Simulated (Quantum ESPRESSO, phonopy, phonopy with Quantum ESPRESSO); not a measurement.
# BeS (F-43m): phonons against volume, part 8 of 8

Which modes of BeS drive its thermal expansion?

What experiment has found for this phase:
- heat capacity C_P per formula unit 34.2 J/mol/K and bulk modulus 105 GPa near room temperature (given in “High-Throughput Prediction of Finite-Temperature Properties using the Quasi-Harmonic Approximation”, 2016, arXiv:1603.06924)

Quantum ESPRESSO 7.5; DFT LDA, scalar-relativistic, plane waves, GBRV ultrasoft pseudopotentials.

So far. Step 25 (Ground state at this cell, V/V0 1.05): The run ends at a pressure of -4.55 GPa. Step 26 (Zone-centre response): The Born charges sum to zero within 0.048 e; the rest is removed before use. Acoustic frequencies in this log differ from zero by the error of the sum rule, which ph.x does not impose.

The database entry behind the starting cell differs from later determinations by our own check (0.1 to 0.3 % short, probably kX units), so it need not match the best structure at ambient conditions.

## Step 27: Forces on a displaced cell

One atom (for the harmonic constants) or a pair of atoms (for the cubic ones) is moved by a few hundredths of an ångström; the forces on all atoms give a column of force constants. The threshold is tight because the forces are small.

System of this step: BeS. Symmetry: Cm, No. 8, monoclinic system. The conventional cell has a = 11.944 Å, b = 6.896 Å, c = 6.896 Å, α = 90.00°, β = 125.26°, γ = 90.00°. Nearest to Be lie 4 S at 2.10 to 2.13 Å. Nearest to Be lie 4 S at 2.11 Å. Be has 4 S at 2.11 Å nearest. Nearest to Be lie 4 S at 2.11 Å. Farther neighbours and most contacts between anions are not listed.

Contents of disp-00001.in:

```
 &control
    calculation='scf',
    prefix='x',
    outdir='./tmp',
    pseudo_dir='./pseudo',
    tprnfor=.true.,
    disk_io='none',
 /
 &system
    ibrav=0,
    nat=16,
    ntyp=2,
    ecutwfc=45.0,
    ecutrho=270.0,
    occupations='fixed',
    nbnd=42,
 /
 &electrons
    conv_thr=1.0d-11,
    mixing_beta=0.7,
    electron_maxstep=100,
 /
ATOMIC_SPECIES
 Be      9.0122  Be.upf
 S      32.0600  S.upf
CELL_PARAMETERS angstrom
     0.000000000    4.876093218    4.876093218
     4.876093218    0.000000000    4.876093218
     4.876093218    4.876093218    0.000000000
ATOMIC_POSITIONS crystal
 Be     0.002900301   0.000000000   0.000000000
 Be     0.500000000   0.000000000   0.000000000
 Be     0.000000000   0.500000000   0.000000000
 Be     0.500000000   0.500000000   0.000000000
 Be     0.000000000   0.000000000   0.500000000
 Be     0.500000000   0.000000000   0.500000000
 Be     0.000000000   0.500000000   0.500000000
 Be     0.500000000   0.500000000   0.500000000
 S      0.125000000   0.125000000   0.125000000
 S      0.625000000   0.125000000   0.125000000
 S      0.125000000   0.625000000   0.125000000
 S      0.625000000   0.625000000   0.125000000
 S      0.125000000   0.125000000   0.625000000
 S      0.625000000   0.125000000   0.625000000
 S      0.125000000   0.625000000   0.625000000
 S      0.625000000   0.625000000   0.625000000
K_POINTS automatic
 3 3 3 0 0 0
```

On the command line:

```sh
> OMP_NUM_THREADS=1 mpirun -n 4 pw.x -nk 4 -in disp-00001.in > disp-00001.out
```

The program printed:

```text
[banner, memory and clock lines left out]
Program PWSCF v.7.5

     Message from routine setup:
     using ibrav=0 with symmetry is DISCOURAGED, use correct ibrav instead

     G-vector sticks info

     bravais-lattice index     =            0
     lattice parameter (alat)  =      13.0312  a.u.
     unit-cell volume          =    1564.7415 (a.u.)^3
     number of atoms/cell      =           16
     number of atomic types    =            2
     number of electrons       =        80.00
[...]
atom    1 type  1   force =    -0.00020691   -0.00493987   -0.00493987
     atom    2 type  1   force =     0.00000360    0.00077501    0.00077501
     atom    3 type  1   force =     0.00037380   -0.00053920    0.00040333
[...]
atom   15 type  2   force =    -0.00001807   -0.00000743   -0.00000743
     atom   16 type  2   force =     0.00001769   -0.00000732   -0.00000732

     Total force =     0.008274     Total SCF correction =     0.000001
     Message from routine punch:
     Nothing written, as per user request (disk_io='none')
[key lines of the parts left out:]
!    total energy              =    -417.98662967 Ry
convergence has been achieved in  17 iterations
```

The job ended after 58 s (4 MPI ranks of Arm Neoverse V2, shared host; 3.9 min of CPU time).

## Step 28: Phonons, V/V0 1.05

This step: DFT LDA, scalar-relativistic, plane waves, GBRV ultrasoft pseudopotentials (phonopy with Quantum ESPRESSO 4.10.0 / 7.5).

Wall time 59 s (8 threads); 7.8 min of CPU time.

Phonopy, LO-TO term from ph.x's tensors. The phonon branches at the labelled points (cm⁻¹):

| point | branch 1 | branch 2 | branch 3 | branch 4 | branch 5 | branch 6 |
| --- | --- | --- | --- | --- | --- | --- |
| Γ | 0 | 0 | 0 | 553 | 553 | 650 |
| X | 232 | 232 | 358 | 493 | 493 | 644 |
| U | 215 | 286 | 334 | 507 | 522 | 603 |
| jump to K | 215 | 286 | 334 | 507 | 522 | 603 |
| Γ | 0 | 0 | 0 | 553 | 553 | 650 |
| L | 164 | 164 | 357 | 532 | 532 | 598 |
| W | 260 | 265 | 327 | 499 | 556 | 575 |
| X | 232 | 232 | 358 | 493 | 493 | 644 |

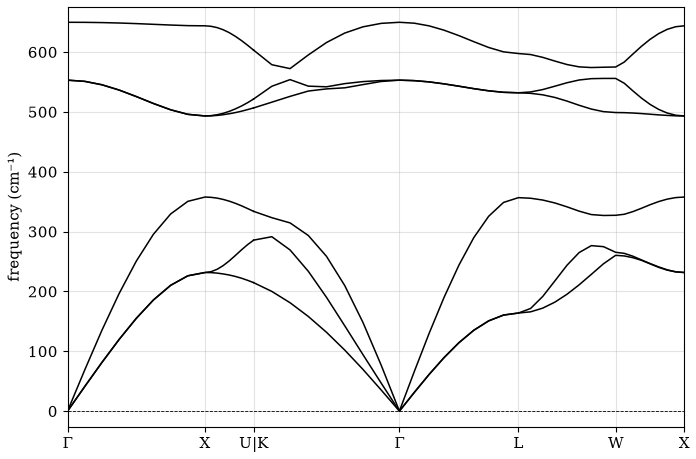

Phonon branches along the path.

No mode is imaginary beyond numerical noise along the path. The highest zone-centre mode (no LO–TO term) moved by -6.8 % for a volume change of +5.0 %.

The time given is that of the 2 pw.x runs on displaced cells behind this step.

## Step 29: How the modes move with volume

This step: DFT LDA, scalar-relativistic, plane waves, GBRV ultrasoft pseudopotentials (phonopy 4.10.0).

This step gave:

```
share of modes with a negative Grüneisen parameter : 0.206
```

Mean Grüneisen, by row:

| T (K) | heat-capacity-weighted mean | root mean square |
| --- | --- | --- |
| 50 | -0.059 | 0.328 |
| 100 | 0.144 | 0.531 |
| 200 | 0.54 | 0.89 |
| 300 | 0.705 | 1.011 |
| 500 | 0.805 | 1.078 |
| 800 | 0.84 | 1.101 |

Table of mean mode Grueneisen parameter by wavenumber:

| wavenumber (cm⁻¹) | mean mode Grueneisen parameter |
| --- | --- |
| 11 | - |
| 57 | 0.00762 |
| 102 | -0.122 |
| 170 | -0.137 |
| 216 | -0.00403 |
| 261 | 0.299 |
| 307 | 0.966 |
| 375 | 0.999 |
| 420 | - |
| 466 | - |
| 511 | - |
| 580 | 1.51 |
| 625 | 1.24 |
| 670 | 1.01 |

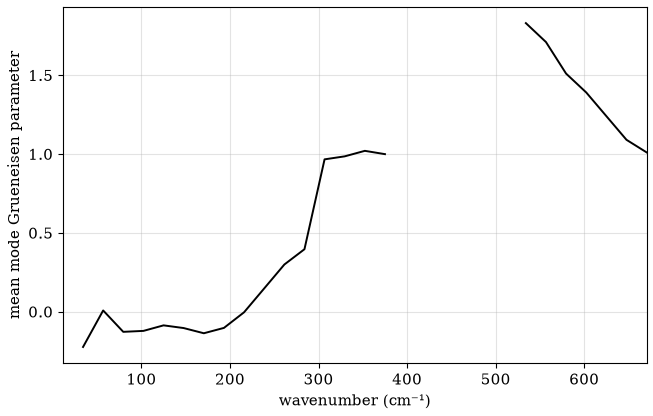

Mean mode Grueneisen parameter against wavenumber.

Volume series, by row:

| V/V0 | V (Å³/atom) | pressure (GPa) | E - E0 (meV/atom) | gap (eV) | zero-point energy (meV/atom) | lowest on the path (cm⁻¹) | highest at Gamma without the LO-TO term (cm⁻¹) |
| --- | --- | --- | --- | --- | --- | --- | --- |
| 0.97 | 13.39 | 3.283 | 4.218 | 2.752 | 80.28 | 0 | 619.6 |
| 0.985 | 13.59 | 1.576 | 1.054 | 2.788 | 78.92 | 0 | 606.4 |
| 1 | 13.8 | -0.011 | 0 | 2.823 | 77.57 | 0 | 593.5 |
| 1.015 | 14.01 | -1.488 | 0.927 | 2.857 | 76.27 | 0 | 581 |
| 1.03 | 14.22 | -2.863 | 3.7 | 2.888 | 74.98 | 0 | 568.8 |
| 1.05 | 14.49 | -4.551 | 10.04 | 2.929 | 73.31 | 0 | 553 |

The optical frequency at Gamma without the LO-TO term, mode 4 by V/V0:

| V/V0 | optical frequency at Gamma without the LO-TO term, mode 4 (cm⁻¹) |
| --- | --- |
| 0.9700 | 620 |
| 0.9850 | 606 |
| 1.0000 | 594 |
| 1.0150 | 581 |
| 1.0300 | 569 |
| 1.0500 | 553 |

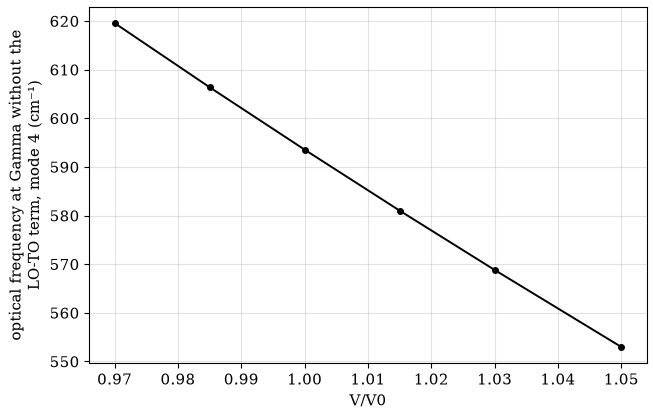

Optical frequency at Gamma without the LO-TO term, mode 4, plotted against V/V0.

Grüneisen at points, by row:

| point | branch | frequency (cm⁻¹) | mode Grüneisen parameter |
| --- | --- | --- | --- |
| Γ | 4 | 593.5 | 1.42 |
| Γ | 6 | 681.2 | 0.97 |
| X | 1 | 229 | -0.29 |
| X | 3 | 377 | 1.08 |
| X | 4 | 541.7 | 1.85 |
| X | 6 | 674.9 | 0.97 |
| U | 1 | 212.2 | -0.3 |
| U | 2 | 287.8 | 0.1 |
| U | 3 | 352.4 | 1.11 |
| U | 4 | 553.6 | 1.76 |
| U | 5 | 564.1 | 1.56 |
| U | 6 | 638.8 | 1.17 |
| K | 1 | 212.2 | -0.3 |
| K | 2 | 287.8 | 0.1 |
| K | 3 | 352.4 | 1.11 |
| K | 4 | 553.6 | 1.76 |
| K | 5 | 564.1 | 1.56 |
| K | 6 | 638.8 | 1.17 |
| L | 1 | 161.7 | -0.33 |
| L | 3 | 374 | 0.95 |
| L | 4 | 576.1 | 1.59 |
| L | 6 | 630.6 | 1.11 |
| W | 1 | 262.1 | 0.08 |
| W | 2 | 265.2 | -0.05 |
| W | 3 | 346.1 | 1.15 |
| W | 4 | 547.3 | 1.83 |
| W | 5 | 590.5 | 1.22 |
| W | 6 | 616.8 | 1.42 |

## Step 30: Quasi-harmonic fit by phonopy

Numbers from this step:

| Item | Value |
| --- | --- |
| volume expansion coefficient at 300 K | 15.72 1e-6/K |
| isothermal bulk modulus at 300 K | 97.99 GPa |
| C_P at 300 K | 17.90 J/mol-atom/K |
| Grüneisen parameter at 300 K | 0.726 |

The energy (each curve on its own zero) by volume; values in meV/atom:

| volume (Å³/atom) | static | F at 0 K | F at 300 K | F at 900 K |
| --- | --- | --- | --- | --- |
| 13.388 | 4.22 | 7.61 | 8.15 | 12.4 |
| 13.595 | 1.05 | 3.08 | 3.43 | 6.08 |
| 13.802 | 0 | 0.68 | 0.82 | 1.8 |
| 14.009 | 0.93 | 0.31 | 0.23 | -0.47 |
| 14.216 | 3.7 | 1.8 | 1.49 | -0.94 |
| 14.492 | 10.0 | 6.46 | 5.81 | 1.04 |

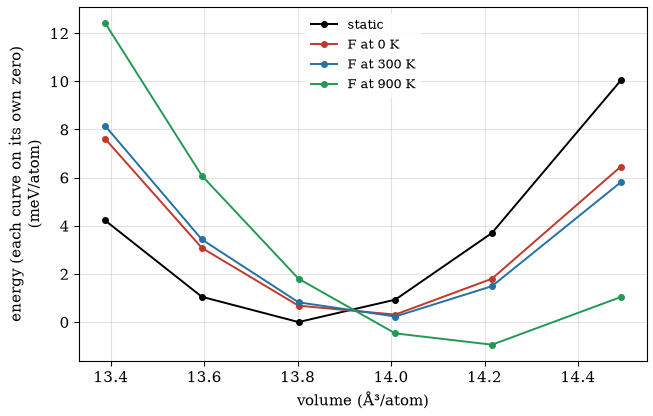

Energy (each curve on its own zero) against volume.

Phonopy-qha, vinet fit of F(V) at each temperature; no electronic free energy. Qha vinet, by row:

| T (K) | fitted volume (Å³/atom) | alpha_V (1e-6/K) | B_T (GPa) | C_P (J/mol-atom/K) | Grueneisen |
| --- | --- | --- | --- | --- | --- |
| 100 | 13.95 | 1.27 | 99.38 | 5.596 | 0.1881 |
| 150 | 13.95 | 4.68 | 99.19 | 9.645 | 0.4039 |
| 200 | 13.95 | 8.9 | 98.87 | 13.12 | 0.5638 |
| 250 | 13.96 | 12.7 | 98.46 | 15.85 | 0.664 |
| 300 | 13.97 | 15.72 | 97.99 | 17.9 | 0.7262 |
| 350 | 13.98 | 18.05 | 97.48 | 19.42 | 0.7666 |
| 400 | 14 | 19.85 | 96.94 | 20.56 | 0.7942 |
| 450 | 14.01 | 21.27 | 96.38 | 21.42 | 0.814 |
| 500 | 14.03 | 22.4 | 95.82 | 22.08 | 0.8288 |
| 550 | 14.04 | 23.34 | 95.24 | 22.61 | 0.8403 |
| 600 | 14.06 | 24.12 | 94.64 | 23.03 | 0.8495 |
| 650 | 14.08 | 24.79 | 94.05 | 23.38 | 0.8572 |
| 700 | 14.09 | 25.38 | 93.44 | 23.67 | 0.8638 |
| 750 | 14.11 | 25.91 | 92.82 | 23.91 | 0.8695 |
| 800 | 14.13 | 26.4 | 92.2 | 24.12 | 0.8746 |
| 850 | 14.15 | 26.84 | 91.57 | 24.3 | 0.8792 |

Volume expansion coefficient, phonopy-qha, Vinet against temperature:

| temperature (K) | volume expansion coefficient, phonopy-qha, Vinet (1e-6/K) |
| --- | --- |
| 100 | 1.27 |
| 200 | 8.9 |
| 300 | 15.7 |
| 400 | 19.9 |
| 500 | 22.4 |
| 600 | 24.1 |
| 700 | 25.4 |
| 800 | 26.4 |

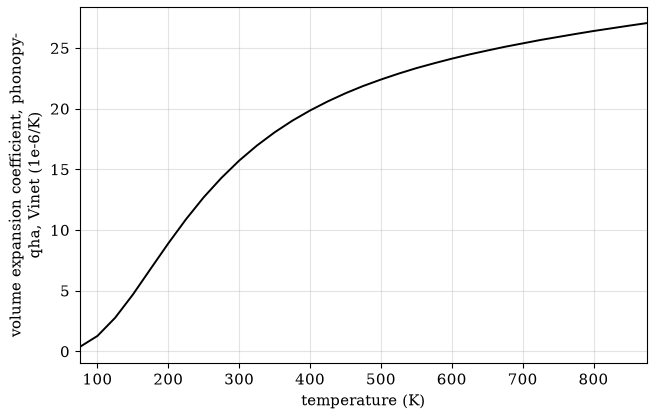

Volume expansion coefficient, phonopy-qha, Vinet, plotted against temperature.

The fit gives a volume expansion of 15.7 × 10⁻⁶/K at 300 K.

## Step 31: Outcome

- volume expansion coefficient at 300 K: 15.72 1e-6/K
- isothermal bulk modulus at 300 K: 97.99 GPa
- C_P at 300 K: 17.90 J/mol-atom/K
- Grüneisen parameter at 300 K: 0.726
- mean mode Grüneisen parameter at 300 K: 0.705

In words: Near room temperature BeS expands by 15.7 × 10⁻⁶/K in volume by LDA, with C_P = 17.9 J/(mol K) per mole of atoms and B_T = 98.0 GPa. The q-mesh is coarse, and the expansion can converge slowly with it. C_P at room temperature is 72 % of the classical 3R an atom, so the stiffest modes are still partly frozen out. A measured bulk modulus near room temperature is 105 GPa (arXiv:1603.06924); the calculated 98.0 GPa differs by -7 %. The table does not say whether its value is isothermal or adiabatic. A measured heat capacity per formula unit near room temperature is 34.2 J/mol/K (arXiv:1603.06924); the calculated 35.8 J/mol/K differs by +5 %. The heat-capacity-weighted Grüneisen parameter goes from -0.059 at 50 K to 0.84 at 800 K; 21 % of the modes stiffen on expansion. Weighting γ by the density of states and each mode's heat capacity at 300 K, the lowest third of the frequency range (cuts at 230 and 460 cm⁻¹) pulls the cell inward, while the rest pushes it outward. Among the labelled points γ is largest for branch 4 at X (542 cm⁻¹, 1.9) and most negative for branch 1 at L (162 cm⁻¹, -0.33). The supercell is small: only its own wavevectors are exact, and branches between them are interpolated and can be misplaced.

[Logs are printed without paths, hosts, clocks, repeated set-up lines and the standing remarks that a program may print on its own settings, such as how far it seeks lower states.]

[Hosts, paths, dates, database ids (printed as entryN), source tags and the programs' standing remarks are cut or masked in the printed files.]

[A step with changed settings may run another functional than the one named; its input shows which.]

[Of the runs on displaced cells, only some may be shown.]
